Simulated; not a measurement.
The input:

```
crystal:
  lattice:
    - [3.1597794976, 0.0, 0.0]
    - [-1.5798897488, 2.7364493153, 0.0]
    - [0.0, 0.0, 32.2909956605]
  atoms:
    - { symbol: S, position: [0.3333333333, 0.6666666667, 0.4512036556] }
    - { symbol: W, position: [0.6666666667, 0.3333333333, 0.5000057303] }
    - { symbol: S, position: [0.3333333333, 0.6666666667, 0.5488089808] }
  periodic: [true, true, false]
basis:
  ecutwfc: 420
kpoints:
  mp_grid: { grid: [9, 9, 1] }
  band_path:
    path:
      - [0, 0, 0]
      - [0.5, 0, 0]
      - [0.333333333333, 0.333333333333, 0]
      - [0, 0, 0]
    npoints: 3
hamiltonian:
  xc: hse06
  dispersion: d3bj
scf:
  occupations: { method: gaussian, width: 0.02 }
output:
  forces: true
  stress: true
  eigenvalues: true
  populations: true
```

What does the potential across the slab give for the band edges against vacuum?

From the vacuum level at the right face the ionisation potential is 6.09 eV and the electron affinity 3.68 eV; the left face gives the same. The slab's gap, their difference before rounding, is 2.41 eV. The two vacuum levels agree, so the slab has no net dipole along its normal. The outermost atoms are 3.2 Å apart, which leaves 29.1 Å of vacuum in a cell 32.3 Å high.

The atoms aren't at rest in this cell (largest force 0.5 eV/Å), so the relaxed material can differ. Spin-orbit coupling is left out, which matters for W.

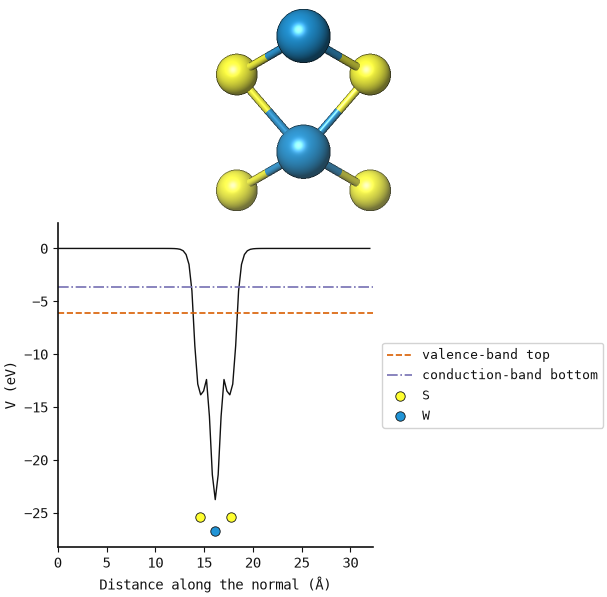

Plane-averaged electrostatic potential energy of an electron across the slab; circles at the bottom mark the heights of the atoms. The structure is drawn too.

Run time: the HSE06+D3(BJ) single point behind this (3 atoms in its input) took 18 min on one thread (processor not recorded). The program was a development build.
